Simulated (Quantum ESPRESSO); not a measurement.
## RbNiCl3: parallel and opposed starts

A self-consistent run ends on one state, which hangs on the start. Several orders of RbNiCl3 are started in Quantum ESPRESSO and their energies compared.

Method: PBE with U = 6 eV on Ni d (ortho-atomic projectors); plane waves with GBRV 1.5 PBE potentials, no spin-orbit coupling, in Quantum ESPRESSO 7.5.

## Step 1: The structure

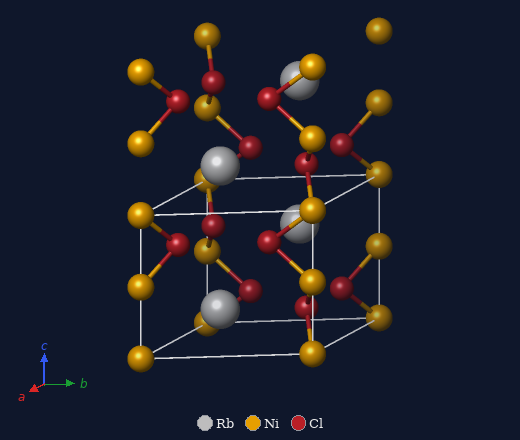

Start, viewed slightly off an axis; rubidium light grey, nickel orange, chlorine red. 1×1×2 cells are drawn. Bonds to atoms that aren't drawn are left out. Some periodic images of atoms are drawn too.

The cell comes from the Crystallography Open Database.

## Step 2: Start 1: ferro ++

The signs are those of the starting moments on the seeded atoms, the atoms that are given a moment.

The input, pw.in:

```
&CONTROL
  calculation = 'scf'
  prefix = 'pwscf'
  outdir = './tmp'
  pseudo_dir = './pseudo'
  disk_io = 'nowf'
/
&SYSTEM
  ibrav = 0
  celldm(1) = 8
  nat = 10
  ntyp = 3
  ecutwfc = 40
  ecutrho = 280
  nbnd = 64
  occupations = 'smearing'
  smearing = 'fd'
  degauss = 0.00367493
  nspin = 2
  starting_magnetization(1) = 0
  starting_magnetization(2) = 0.1111
  starting_magnetization(3) = 0
/
&ELECTRONS
  conv_thr = 2d-08
  electron_maxstep = 150
  mixing_beta = 0.3
/
ATOMIC_SPECIES
Rb     85.4678 rb_pbe_v1.uspp.F.UPF
Ni     58.6934 ni_pbe_v1.4.uspp.F.UPF
Cl     35.4500 cl_pbe_v1.4.uspp.F.UPF
CELL_PARAMETERS alat
   1.6428806495965    0.0000000000000    0.0000000000000
  -0.8214403247983    1.4227763779316    0.0000000000000
   0.0000000000000    0.0000000000000    1.3950903115050
ATOMIC_POSITIONS crystal
Rb      0.3333333333    0.6666666667    0.7500000000
Rb      0.6666666667    0.3333333333    0.2500000000
Ni      0.0000000000    0.0000000000    0.0000000000
Ni      0.0000000000    0.0000000000    0.5000000000
Cl      0.1566000000    0.8434000000    0.2500000000
Cl      0.3132000000    0.1566000000    0.7500000000
Cl      0.1566000000    0.3132000000    0.2500000000
Cl      0.8434000000    0.1566000000    0.7500000000
Cl      0.6868000000    0.8434000000    0.2500000000
Cl      0.8434000000    0.6868000000    0.7500000000
K_POINTS automatic
4 4 4 0 0 0
HUBBARD {ortho-atomic}
U Ni-3d 6.0000
```

Started as:

```bash
$ OMP_NUM_THREADS=1 mpirun -n 4 pw.x -nk 4 -in pw.in > pw.out
```

Log:

```text
Program PWSCF v.7.5 starts

     Message from routine setup:
     using ibrav=0 with symmetry is DISCOURAGED, use correct ibrav instead

     K-points division:     npool     =       4
     Subspace diagonalization in iterative solution of the eigenvalue problem:

     G-vector sticks info
     --------------------
     sticks:   dense  smooth     PW     G-vecs:    dense   smooth      PW
     Sum        3319    1915    547               132005    57159    8549

     Using Slab Decomposition

     bravais-lattice index     =            0
     lattice parameter (alat)  =       8.0000  a.u.
     unit-cell volume          =    1669.6096 (a.u.)^3
     number of atoms/cell      =           10
     number of atomic types    =            3
     number of electrons       =        96.00
     number of Kohn-Sham states=           64
     kinetic-energy cutoff     =      40.0000  Ry
     charge density cutoff     =     280.0000  Ry
     scf convergence threshold =      2.0E-08
     mixing beta               =       0.3000
     number of iterations used =            8  plain     mixing
     Exchange-correlation=  SLA  PW   PBX  PBC
                           (   1   4   3   4   0   0   0)
     Hubbard projectors: ortho-atomic
     Hubbard parameters of DFT+U (Dudarev formulation) in eV:
     U(Ni-3d) =  6.0000

     Internal variables: lda_plus_u =T, lda_plus_u_kind = 0

     Internal variables: orbital_resolved =F, hub_pot_fix =F, apply_U = F

     celldm(1)=   8.000000  celldm(2)=   0.000000  celldm(3)=   0.000000
     celldm(4)=   0.000000  celldm(5)=   0.000000  celldm(6)=   0.000000

     crystal axes: (cart. coord. in units of alat)
               a(1) = (   1.642881   0.000000   0.000000 )
               a(2) = (  -0.821440   1.422776   0.000000 )
               a(3) = (   0.000000   0.000000   1.395090 )

     reciprocal axes: (cart. coord. in units 2 pi/alat)
               b(1) = (  0.608687  0.351426 -0.000000 )
               b(2) = (  0.000000  0.702851  0.000000 )
               b(3) = (  0.000000 -0.000000  0.716799 )

     PseudoPot. # 1 for Rb read from file:
     rb_pbe_v1.uspp.F.UPF
     Pseudo is Ultrasoft + core correction, Zval =  9.0
     Generated by new atomic code, or converted to UPF format
     Using radial grid of  881 points,  6 beta functions with:
                l(1) =   0
                l(2) =   0
                l(3) =   1
                l(4) =   1
                l(5) =   2
                l(6) =   2
     Q(r) pseudized with  8 coefficients,  rinner =    1.900   1.900   1.900
                                                       1.900   1.900

     PseudoPot. # 2 for Ni read from file:
     ni_pbe_v1.4.uspp.F.UPF
     Pseudo is Ultrasoft + core correction, Zval = 18.0
     Generated by new atomic code, or converted to UPF format
     Using radial grid of  865 points,  6 beta functions with:
                l(1) =   0
                l(2) =   0
                l(3) =   1
                l(4) =   1
                l(5) =   2
                l(6) =   2
     Q(r) pseudized with 10 coefficients,  rinner =    0.980   0.980   0.980
                                                       0.980   0.980

     PseudoPot. # 3 for Cl read from file:
     cl_pbe_v1.4.uspp.F.UPF
     Pseudo is Ultrasoft + core correction, Zval =  7.0
     Generated by new atomic code, or converted to UPF format
     Using radial grid of  909 points,  6 beta functions with:
                l(1) =   0
                l(2) =   0
                l(3) =   1
                l(4) =   1
                l(5) =   2
                l(6) =   2
     Q(r) pseudized with  8 coefficients,  rinner =    1.300   1.300   1.300
                                                       1.300   1.300

     atomic species   valence    mass     pseudopotential
     Rb                9.00    85.46780     Rb( 1.00)
     Ni               18.00    58.69340     Ni( 1.00)
     Cl                7.00    35.45000     Cl( 1.00)

     Starting magnetic structure
     atomic species   magnetization
     Rb              0.000
     Ni              0.111
     Cl              0.000

     24 Sym. Ops., with inversion, found (12 have fractional translation)

   Cartesian axes

     site n.     atom                  positions (alat units)
         1        Rb     tau(   1) = (  -0.0000000   0.9485176   1.0463177  )
         2        Rb     tau(   2) = (   0.8214403   0.4742588   0.3487726  )
         3        Ni     tau(   3) = (   0.0000000   0.0000000   0.0000000  )
         4        Ni     tau(   4) = (   0.0000000   0.0000000   0.6975452  )
         5        Cl     tau(   5) = (  -0.4355277   1.1999696   0.3487726  )
         6        Cl     tau(   6) = (   0.3859127   0.2228068   1.0463177  )
         7        Cl     tau(   7) = (  -0.0000000   0.4456136   0.3487726  )
         8        Cl     tau(   8) = (   1.2569680   0.2228068   1.0463177  )
         9        Cl     tau(   9) = (   0.4355277   1.1999696   0.3487726  )
        10        Cl     tau(  10) = (   0.8214403   0.9771628   1.0463177  )

     number of k points=    12  Fermi-Dirac smearing, width (Ry)=  0.0037
                       cart. coord. in units 2pi/alat
        k(    1) = (   0.0000000   0.0000000   0.0000000), wk =   0.0156250
        k(    2) = (   0.0000000   0.0000000   0.1791999), wk =   0.0312500
        k(    3) = (   0.0000000   0.0000000  -0.3583997), wk =   0.0156250
        k(    4) = (   0.0000000   0.1757128   0.0000000), wk =   0.0937500
        k(    5) = (   0.0000000   0.1757128   0.1791999), wk =   0.1875000
        [... 7 further k-points ...]

     Dense  grid:   132005 G-vectors     FFT dimensions: (  72,  72,  60)

     Smooth grid:    57159 G-vectors     FFT dimensions: (  54,  54,  48)

     Check: negative core charge=   -0.000003
     Generating pointlists ...
     new r_m :   0.3391 (alat units)  2.7124 (a.u.) for type    1
     new r_m :   0.2334 (alat units)  1.8674 (a.u.) for type    2
     new r_m :   0.2334 (alat units)  1.8674 (a.u.) for type    3

     Initial potential from superposition of free atoms

     starting charge      90.9889, renormalised to      96.0000

     negative rho (up, down):  1.238E-01 1.238E-01

     STARTING HUBBARD OCCUPATIONS:

     =================== HUBBARD OCCUPATIONS ===================
     ------------------------ ATOM    3 ------------------------
     Tr[ns(  3)] (up, down, total) =   5.00000  3.00000  8.00000
     Atomic magnetic moment for atom   3 =   2.00000
     [... lines left out ...]
     ------------------------ ATOM    4 ------------------------
     Tr[ns(  4)] (up, down, total) =   5.00000  3.00000  8.00000
     Atomic magnetic moment for atom   4 =   2.00000
     [... lines left out ...]
     Number of occupied Hubbard levels =   16.0000

     Atomic wfc used for Hubbard projectors are orthogonalized

     Starting wfcs are   70 randomized atomic wfcs

     Self-consistent Calculation

     iteration #  1     ecut=    40.00 Ry     beta= 0.30
     Davidson diagonalization with overlap
     ethr =  1.00E-02,  avg # of iterations =  5.0

     =================== HUBBARD OCCUPATIONS ===================
     ------------------------ ATOM    3 ------------------------
     Tr[ns(  3)] (up, down, total) =   4.51717  1.84736  6.36454
     Atomic magnetic moment for atom   3 =   2.66981
     [... lines left out ...]
     ------------------------ ATOM    4 ------------------------
     Tr[ns(  4)] (up, down, total) =   4.51717  1.84736  6.36454
     Atomic magnetic moment for atom   4 =   2.66981
     [... lines left out ...]
     Number of occupied Hubbard levels =   12.7291

     negative rho (up, down):  1.205E-01 1.200E-01

     total energy              =    -987.49134006 Ry
     estimated scf accuracy    <      19.14031965 Ry

     total magnetization       =     5.08 Bohr mag/cell
     absolute magnetization    =     6.13 Bohr mag/cell

     iteration #  2     ecut=    40.00 Ry     beta= 0.30
     Davidson diagonalization with overlap
     ethr =  1.00E-02,  avg # of iterations =  3.2

     negative rho (up, down):  1.188E-01 1.183E-01

     total energy              =    -991.28547234 Ry
     estimated scf accuracy    <      15.58066617 Ry

     total magnetization       =     1.27 Bohr mag/cell
     absolute magnetization    =     1.31 Bohr mag/cell

     iteration #  3     ecut=    40.00 Ry     beta= 0.30
     Davidson diagonalization with overlap
     ethr =  1.00E-02,  avg # of iterations =  2.0

     negative rho (up, down):  1.173E-01 1.166E-01

     total energy              =    -993.16423457 Ry
     estimated scf accuracy    <       0.44526643 Ry

     total magnetization       =     4.00 Bohr mag/cell
     absolute magnetization    =     4.14 Bohr mag/cell

     [... further iterations left out ...]

     iteration # 13     ecut=    40.00 Ry     beta= 0.30
     Davidson diagonalization with overlap
     ethr =  3.47E-09,  avg # of iterations =  1.8

     negative rho (up, down):  1.162E-01 1.151E-01

     total energy              =    -993.29126073 Ry
     estimated scf accuracy    <       0.00000204 Ry

     total magnetization       =     4.00 Bohr mag/cell
     absolute magnetization    =     4.13 Bohr mag/cell

     iteration # 14     ecut=    40.00 Ry     beta= 0.30
     Davidson diagonalization with overlap
     ethr =  2.12E-09,  avg # of iterations =  2.1

     negative rho (up, down):  1.162E-01 1.150E-01

     total energy              =    -993.29126466 Ry
     estimated scf accuracy    <       0.00000012 Ry

     total magnetization       =     4.00 Bohr mag/cell
     absolute magnetization    =     4.13 Bohr mag/cell

     iteration # 15     ecut=    40.00 Ry     beta= 0.30
     Davidson diagonalization with overlap
     ethr =  1.25E-10,  avg # of iterations =  4.1

     negative rho (up, down):  1.162E-01 1.150E-01

     total energy              =    -993.29126586 Ry
     estimated scf accuracy    <       0.00000006 Ry

     total magnetization       =     4.00 Bohr mag/cell
     absolute magnetization    =     4.13 Bohr mag/cell

     iteration # 16     ecut=    40.00 Ry     beta= 0.30
     Davidson diagonalization with overlap
     ethr =  6.58E-11,  avg # of iterations =  1.8

     negative rho (up, down):  1.162E-01 1.150E-01

     Magnetic moment per site  (integrated on atomic sphere of radius R)
     atom   1 (R=0.339)  charge=  7.7704  magn=  0.0025
     atom   2 (R=0.339)  charge=  7.7704  magn=  0.0025
     atom   3 (R=0.233)  charge= 16.1870  magn=  1.6756
     atom   4 (R=0.233)  charge= 16.1870  magn=  1.6756
     atom   5 (R=0.233)  charge=  5.2556  magn=  0.0822
     atom   6 (R=0.233)  charge=  5.2556  magn=  0.0822
     atom   7 (R=0.233)  charge=  5.2556  magn=  0.0822
     atom   8 (R=0.233)  charge=  5.2556  magn=  0.0822
     atom   9 (R=0.233)  charge=  5.2556  magn=  0.0822
     atom  10 (R=0.233)  charge=  5.2556  magn=  0.0822

     End of self-consistent calculation

     =================== HUBBARD OCCUPATIONS ===================
     ------------------------ ATOM    3 ------------------------
     Tr[ns(  3)] (up, down, total) =   4.97589  3.30499  8.28088
     Atomic magnetic moment for atom   3 =   1.67089
     [... lines left out ...]
     ------------------------ ATOM    4 ------------------------
     Tr[ns(  4)] (up, down, total) =   4.97589  3.30499  8.28088
     Atomic magnetic moment for atom   4 =   1.67089
     [... lines left out ...]
     Number of occupied Hubbard levels =   16.5618

     [... lines left out ...]
     the Fermi energy is     5.1977 ev

!    total energy              =    -993.29126700 Ry
     estimated scf accuracy    <          2.7E-09 Ry
     smearing contrib. (-TS)   =      -0.00000000 Ry
     internal energy E=F+TS    =    -993.29126700 Ry

     The total energy is F=E-TS. E is the sum of the following terms:
     one-electron contribution =    -895.50505955 Ry
     hartree contribution      =     479.41620737 Ry
     xc contribution           =    -154.24642358 Ry
     ewald contribution        =    -423.10225412 Ry
     Hubbard energy            =       0.14626288 Ry

     total magnetization       =     4.00 Bohr mag/cell
     absolute magnetization    =     4.13 Bohr mag/cell

     convergence has been achieved in  16 iterations

=------------------------------------------------------------------------------=
   JOB DONE.
=------------------------------------------------------------------------------=
```

Wall time 94 s (4 MPI ranks of Intel Xeon Platinum 8488C (Sapphire Rapids), shared host); peak memory 1.2 GiB; 6.3 min of CPU time.

Spin moment in the atom's sphere by atom:

| atom | spin moment in the atom's sphere (μB) |
| --- | --- |
| Rb1 | 0.00 |
| Rb2 | 0.00 |
| Ni3 | 1.68 |
| Ni4 | 1.68 |
| Cl5 | 0.08 |
| Cl6 | 0.08 |
| Cl7 | 0.08 |
| Cl8 | 0.08 |
| Cl9 | 0.08 |
| Cl10 | 0.08 |

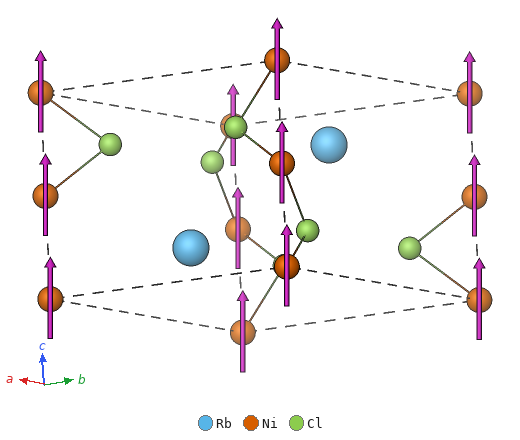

Spin moment in the atom's sphere as arrows, the longest 1.68 μB. Up and down stand for the sign. Arrows give size and sign along the axis of quantisation, drawn up and down the page. Bonds to atoms that aren't drawn are left out. Some periodic images of atoms are drawn too.

Read from the output:

```
smearing term TS       : 2.63e-13 eV
magnetization          : 4 μB
absolute magnetization : 4.131 μB
final state            : ferromagnetic
```

(Part 1 of 2 ends here.)

[Logs and program files are shortened in this print: banners, set-up blocks, solver, clock and traceback lines can be left out without a mark of their own.]

[Logs are printed without paths, hosts, clocks, repeated set-up lines and the standing remarks that a program may print on its own settings, such as how far it seeks lower states.]

[Hosts, paths, dates, database ids (printed as entryN), source tags and the programs' standing remarks are cut or masked in the printed files.]

[Where a cell is said to come from a database of computed structures, the database is the Materials Project.]
